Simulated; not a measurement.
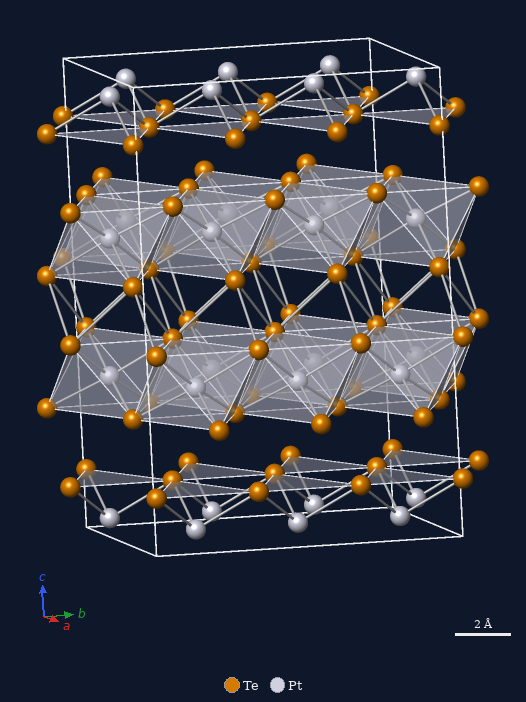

**Figure 1.** The structure as given in the input (polyhedral view of the cell of the calculation, seen slightly off an axis; polyhedra are completed across the faces of the cell). An atom can appear more than once, as a periodic image.

**Pt2Te3: single-point calculation (part 1 of 2)**

The run: single-point calculation of Pt2Te3 (R-3m, 60 atoms in the cell). Method and program: DFT PBE, scalar-relativistic, plane waves, PAW, no spin polarisation.

The structure derives from an entry of the Crystallography Open Database.

The input
```yaml
crystal:
  lattice:
    - [0.0, -6.933399, -1.0e-06]
    - [-12.009, 0.0, 0.0]
    - [0.0, 2.311133, -16.963333]
  atoms:
    - { symbol: Te, position: [0.855, 0.666667, 0.565] }
    - { symbol: Te, position: [0.355, 0.833333, 0.565] }
    - { symbol: Te, position: [0.855, 0.333333, 0.565] }
    - { symbol: Te, position: [0.355, 0.5, 0.565] }
    - { symbol: Te, position: [0.855, 0.0, 0.565] }
    - { symbol: Te, position: [0.355, 0.166667, 0.565] }
    - { symbol: Te, position: [0.145, 0.666667, 0.435] }
    - { symbol: Te, position: [0.645, 0.833333, 0.435] }
    - { symbol: Te, position: [0.145, 0.333333, 0.435] }
    - { symbol: Te, position: [0.645, 0.5, 0.435] }
    - { symbol: Te, position: [0.145, 0.0, 0.435] }
    - { symbol: Te, position: [0.645, 0.166667, 0.435] }
    - { symbol: Te, position: [0.958, 0.666667, 0.874] }
    - { symbol: Te, position: [0.458, 0.833333, 0.874] }
    - { symbol: Te, position: [0.958, 0.333333, 0.874] }
    - { symbol: Te, position: [0.458, 0.5, 0.874] }
    - { symbol: Te, position: [0.958, 0.0, 0.874] }
    - { symbol: Te, position: [0.458, 0.166667, 0.874] }
    - { symbol: Te, position: [0.042, 0.666667, 0.126] }
    - { symbol: Te, position: [0.542, 0.833333, 0.126] }
    - { symbol: Te, position: [0.042, 0.333333, 0.126] }
    - { symbol: Te, position: [0.542, 0.5, 0.126] }
    - { symbol: Te, position: [0.042, 0.0, 0.126] }
    - { symbol: Te, position: [0.542, 0.166667, 0.126] }
    - { symbol: Te, position: [0.759, 0.666667, 0.277] }
    - { symbol: Te, position: [0.259, 0.833333, 0.277] }
    - { symbol: Te, position: [0.759, 0.333333, 0.277] }
    - { symbol: Te, position: [0.259, 0.5, 0.277] }
    - { symbol: Te, position: [0.759, 0.0, 0.277] }
    - { symbol: Te, position: [0.259, 0.166667, 0.277] }
    - { symbol: Te, position: [0.241, 0.666667, 0.723] }
    - { symbol: Te, position: [0.741, 0.833333, 0.723] }
    - { symbol: Te, position: [0.241, 0.333333, 0.723] }
    - { symbol: Te, position: [0.741, 0.5, 0.723] }
    - { symbol: Te, position: [0.241, 0.0, 0.723] }
    - { symbol: Te, position: [0.741, 0.166667, 0.723] }
    - { symbol: Pt, position: [0.653, 0.666667, 0.959] }
    - { symbol: Pt, position: [0.153, 0.833333, 0.959] }
    - { symbol: Pt, position: [0.653, 0.333333, 0.959] }
    - { symbol: Pt, position: [0.153, 0.5, 0.959] }
    - { symbol: Pt, position: [0.653, 0.0, 0.959] }
    - { symbol: Pt, position: [0.153, 0.166667, 0.959] }
    - { symbol: Pt, position: [0.347, 0.666667, 0.041] }
    - { symbol: Pt, position: [0.847, 0.833333, 0.041] }
    - { symbol: Pt, position: [0.347, 0.333333, 0.041] }
    - { symbol: Pt, position: [0.847, 0.5, 0.041] }
    - { symbol: Pt, position: [0.347, 0.0, 0.041] }
    - { symbol: Pt, position: [0.847, 0.166667, 0.041] }
    - { symbol: Pt, position: [0.55, 0.666667, 0.65] }
    - { symbol: Pt, position: [0.05, 0.833333, 0.65] }
    - { symbol: Pt, position: [0.55, 0.333333, 0.65] }
    - { symbol: Pt, position: [0.05, 0.5, 0.65] }
    - { symbol: Pt, position: [0.55, 0.0, 0.65] }
    - { symbol: Pt, position: [0.05, 0.166667, 0.65] }
    - { symbol: Pt, position: [0.45, 0.666667, 0.35] }
    - { symbol: Pt, position: [0.95, 0.833333, 0.35] }
    - { symbol: Pt, position: [0.45, 0.333333, 0.35] }
    - { symbol: Pt, position: [0.95, 0.5, 0.35] }
    - { symbol: Pt, position: [0.45, 0.0, 0.35] }
    - { symbol: Pt, position: [0.95, 0.166667, 0.35] }
basis:
  ecutwfc: 420
  fft_grid_basis: typed
kpoints:
  mp_grid: { grid: [2, 1, 1] }
hamiltonian:
  xc: pbe
  pseudopotentials: { kind: paw }
scf:
  occupations: { method: gaussian, width: 0.05 }
output:
  forces: true
  stress: false
  eigenvalues: true
  bader: false
  write_density: true
  volumetric_format: npy
```

Hardware: 8 threads of Arm Neoverse N1, 98 GiB of memory available, shared host.

Launch command:
```bash
dft run input.yaml --threads 8 --pin off --max-ram 16384MiB --backend cpu --events-out ev --progress --plain --runs-dir out
```

Output
```
Warning: the atoms were moved onto the symmetric positions of the space group found under crystal.symmetry.tolerance 1.0e-5 (fractional; no operation is sought that the atoms, as they stand in a round, miss by more than twice it, and no atom is moved by as much as it), and the run uses the moved positions. Before a round's move an operation carried an atom to 8.01e-6 Å from where it should land, the largest such distance. Atom 0 (counting from 0) moved farthest, by 4.00e-6 Å; the longest move in fractions of the cell, of whichever atom, is 0.03 of the tolerance, in 1 round. To run the atoms as typed, lower crystal.symmetry.tolerance until the operations that they miss are no longer found, or set crystal.symmetry.detect: false (a key that needs symmetry detection or time reversal refuses this as the deck is read). The positions used, in the order of the run's atom list: position: [0.855, 0.6666666666666666, 0.565]; position: [0.355, 0.8333333333333334, 0.565]; position: [0.855, 0.3333333333333333, 0.565]; position: [0.355, 0.5, 0.565]; position: [0.855, 0.0, 0.565]; position: [0.355, 0.16666666666666666, 0.565]; position: [0.145, 0.6666666666666666, 0.435]; position: [0.645, 0.8333333333333334, 0.435]; position: [0.145, 0.3333333333333333, 0.435]; position: [0.645, 0.5, 0.435]; position: [0.145, 0.0, 0.435]; position: [0.645, 0.16666666666666666, 0.435]; position: [0.958, 0.6666666666666666, 0.874]; position: [0.458, 0.8333333333333334, 0.874]; position: [0.958, 0.3333333333333333, 0.874]; position: [0.458, 0.5, 0.874]; position: [0.958, 0.0, 0.874]; position: [0.458, 0.16666666666666666, 0.874]; position: [0.042, 0.6666666666666666, 0.126]; position: [0.542, 0.8333333333333334, 0.126]; position: [0.042, 0.3333333333333333, 0.126]; position: [0.542, 0.5, 0.126]; position: [0.042, 0.0, 0.126]; position: [0.542, 0.16666666666666666, 0.126]; position: [0.759, 0.6666666666666666, 0.277]; position: [0.259, 0.8333333333333334, 0.277]; position: [0.759, 0.3333333333333333, 0.277]; position: [0.259, 0.5, 0.277]; position: [0.759, 0.0, 0.277]; position: [0.259, 0.16666666666666666, 0.277]; position: [0.241, 0.6666666666666666, 0.723]; position: [0.741, 0.8333333333333334, 0.723]; position: [0.241, 0.3333333333333333, 0.723]; position: [0.741, 0.5, 0.723]; position: [0.241, 0.0, 0.723]; position: [0.741, 0.16666666666666666, 0.723]; position: [0.653, 0.6666666666666666, 0.959]; position: [0.153, 0.8333333333333334, 0.959]; position: [0.653, 0.3333333333333333, 0.959]; position: [0.153, 0.5, 0.959]; position: [0.653, 0.0, 0.959]; position: [0.153, 0.16666666666666666, 0.959]; position: [0.347, 0.6666666666666666, 0.041]; position: [0.847, 0.8333333333333334, 0.041]; position: [0.347, 0.3333333333333333, 0.041]; position: [0.847, 0.5, 0.041]; position: [0.347, 0.0, 0.041]; position: [0.847, 0.16666666666666666, 0.041]; position: [0.55, 0.6666666666666666, 0.65]; position: [0.05, 0.8333333333333334, 0.65]; position: [0.55, 0.3333333333333333, 0.65]; position: [0.05, 0.5, 0.65]; position: [0.55, 0.0, 0.65]; position: [0.05, 0.16666666666666666, 0.65]; position: [0.45, 0.6666666666666666, 0.35]; position: [0.95, 0.8333333333333334, 0.35]; position: [0.45, 0.3333333333333333, 0.35]; position: [0.95, 0.5, 0.35]; position: [0.45, 0.0, 0.35]; position: [0.95, 0.16666666666666666, 0.35];
Engine: dft, aarch64-unknown-linux-gnu
Pseudopotentials: kind: paw
Pseudopotential: Te, paw, valence charge 16, recommended cutoff 420 eV (normal), Te.paw
Pseudopotential: Pt, paw, valence charge 18, recommended cutoff 420 eV (normal), Pt.paw
Functional definition: PBE
  parameter kappa = 0.804
  parameter beta = 0.06672455060314922
  exchange = pbe_x(kappa = kappa, mu = beta*pi^2/3)
  correlation = pbe_c(beta = beta)
Crystal: 60 atoms, lattice volume = 1412.421 Å³
Basis set: ecut = 420 eV, 27615 PW (Γ), exchange–correlation on 96×162×240 points (8 copies of the dense FFT grid, shifted against one another)
Bands: 605, of which v1, the nominal top of the filled ones, is band 504 counted from 1 (503 counted from 0)
Symmetry: 24 space group operations
Space group: R-3m (ITA 166), of the structure as read, at distance tolerance 1.1e-4 Å
k-points: 2
Non-local potential: Te, projectors of the file, l = 0: 2, l = 1: 2, l = 2: 2, l = 3: 2
Non-local potential: Pt, projectors of the file, l = 0: 3, l = 1: 2, l = 2: 2, l = 3: 1
PAW form: soft (Blöchl's): semilocal exchange-correlation on the pseudo side does not see the compensation charge
PAW one-centre angular grid: Te, 590 points (default); XC on 64 Gauss nodes
PAW one-centre angular grid: Pt, 590 points (default); XC on 64 Gauss nodes
Initial density: superposition of atomic densities (neutral atoms: chi_scale 0, normalization atom), corrected by the library's trained network
Initial wavefunctions: pseudopotential atomic-orbital guess
Functional: x = pbe(κ = 0.804, μ = 0.2195149727645171), c = pbe(β = 0.06672455060314922)
SCF iter   1: F=—  HF=-551849.078882 eV  |F-HF|=—  |Δ(HF+E_count)|=         —  Δρ=4.11e-3  dr2=7.07e-1  ethr=1.77e-3  ⟨swp⟩=6.0  Hψ=4477  notcnv=0  defer=31
preconditioner: auto → LDOS  [metal: Δε(μ)=0.034 eV  Ē_g=8.693 eV  σ=0.050 eV  W_gap=0.36  n_scr=406 (ndim 8)  ℏωp=21.1 eV  f_vac=0.012  D(μ)=62.35/eV (n_scr^D=542)  β→1.0]
SCF iter   2: F=—  HF=-551849.056377 eV  |F-HF|=—  |Δ(HF+E_count)|=   2.25e-2  Δρ=2.43e-3  dr2=2.18e-1  ethr=7.02e-5  ⟨swp⟩=2.0  Hψ=1844  notcnv=0  defer=178
SCF iter   3: F=—  HF=-551849.039881 eV  |F-HF|=—  |Δ(HF+E_count)|=   1.65e-2  Δρ=1.20e-3  dr2=9.07e-2  ethr=2.16e-5  ⟨swp⟩=2.0  Hψ=1872  notcnv=0  defer=136
automatic band count: iteration 3 solves 584 bands in place of 605: the levels show a gap, and the empty bands left out lie too high to hold charge; the band table lists the bands solved (type scf.n_extra_bands for more)
SCF iter   4: F=—  HF=-551849.030127 eV  |F-HF|=—  |Δ(HF+E_count)|=   9.75e-3  Δρ=3.76e-4  dr2=1.68e-2  ethr=8.99e-6  ⟨swp⟩=2.0  Hψ=1838  notcnv=0  defer=136
SCF iter   5: F=—  HF=-551849.029219 eV  |F-HF|=—  |Δ(HF+E_count)|=   9.08e-4  Δρ=1.50e-4  dr2=8.95e-4  ethr=1.66e-6  ⟨swp⟩=2.0  Hψ=1062  notcnv=0  defer=136
SCF iter   6: F=—  HF=-551849.028961 eV  |F-HF|=—  |Δ(HF+E_count)|=   2.58e-4  Δρ=5.73e-5  dr2=1.09e-4  ethr=8.88e-8  ⟨swp⟩=2.5  Hψ=1629  notcnv=0  defer=136
SCF iter   7: F=—  HF=-551849.029000 eV  |F-HF|=—  |Δ(HF+E_count)|=   3.87e-5  Δρ=2.77e-5  dr2=3.34e-5  ethr=1.08e-8  ⟨swp⟩=2.0  Hψ=1427  notcnv=0  defer=136
SCF iter   8: F=—  HF=-551849.030120 eV  |F-HF|=—  |Δ(HF+E_count)|=   1.12e-3  Δρ=1.53e-5  dr2=1.04e-5  ethr=3.31e-9  ⟨swp⟩=2.0  Hψ=1400  notcnv=0  defer=136
SCF iter   9: F=—  HF=-551849.030118 eV  |F-HF|=—  |Δ(HF+E_count)|=   1.23e-6  Δρ=6.92e-6  dr2=2.26e-6  ethr=1.04e-9  ⟨swp⟩=2.0  Hψ=1327  notcnv=0  defer=136
SCF iter  10: F=—  HF=-551849.030118 eV  |F-HF|=—  |Δ(HF+E_count)|=   1.49e-7  Δρ=2.97e-6  dr2=1.94e-7  ethr=2.24e-10  ⟨swp⟩=2.0  Hψ=1404  notcnv=0  defer=136
SCF iter  11: F=-551849.030118 eV  HF=-551849.030118 eV  |F-HF|=8.27e-9  |Δ(HF+E_count)|=   1.51e-9  Δρ=8.08e-7  dr2=1.55e-8  ethr=9.92e-12  ⟨swp⟩=10.0  Hψ=4889  notcnv=0
SCF 1 converged in 11 iterations: F = -551849.030118 eV  dr2 = 1.55e-8
  greatest PAW one-centre occupation: 1.000 electrons in one spin orbital (limit 2), on the Pt atom at site 59 (counted from 0), in its partial waves of l = 0
```

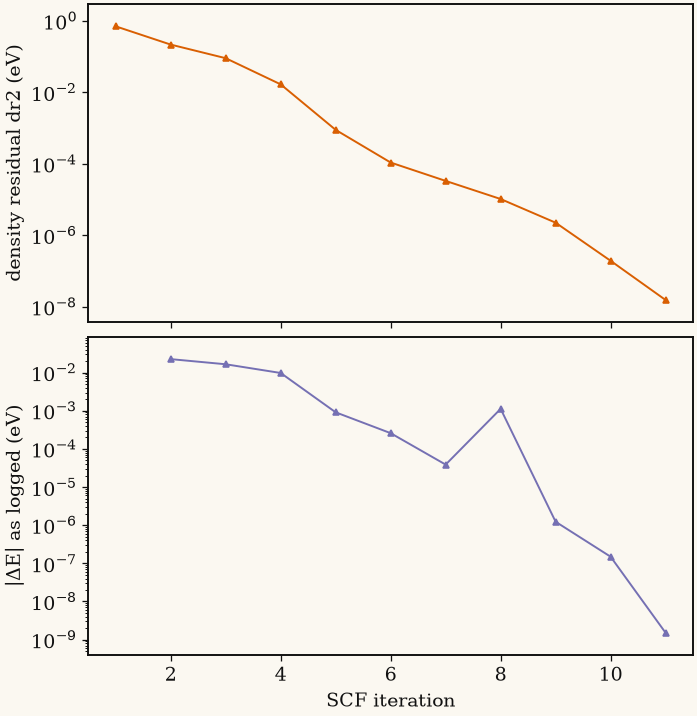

**Figure 2.** Convergence of the self-consistent field: density residual dr2 and size of the energy change against the SCF iteration. The residual falls at every step.

```
SCF converged after 11 iterations
Free energy (F): -551849.030118 eV
Harris-Foulkes:  -551849.030118 eV  (|F-HF|=8.27e-9)
Internal energy: -551848.945537 eV  (E = F + TS)
E sigma→0 (E₀):  -551848.987827 eV
Entropy (-TS):   -0.084581 eV (-1.410 meV/atom)
Fermi energy:    14.215541 eV
--- Per-component energies (eV) ---
  E_band       = -13762.406101
  E_kinetic    = 21861.569752
  E_local      = -93180.214309  (includes V_loc(G=0)·N_el)
  E_nonlocal   = -6383.646095
  E_hartree    = 47812.291568
  E_xc         = -10785.669344
  E_vxc        = -11056.313712  (∫ρ·V_xc dr)
  E_paw        = -394754.473099  (= ΣΔE_a)
  E_vpaw       = -20628.386117  (= ΣTr[D̂ρ^β])
  E_aug_tail   = -0.001258  (compensation charges beyond the density's cutoff)
  E_ewald      = -116418.802752
  E_smearing   = -0.084581  (= −TS)
  E_closure    = -0.000000  (closes the sum)
  Σ components = -551849.030118   (vs F -551849.030118, Δ=0.00e0)
```

The run behind this (60 atoms in its input) took 46 s of wall time on 8 threads of Arm Neoverse N1. The machine was shared with other jobs. The program was a development build.
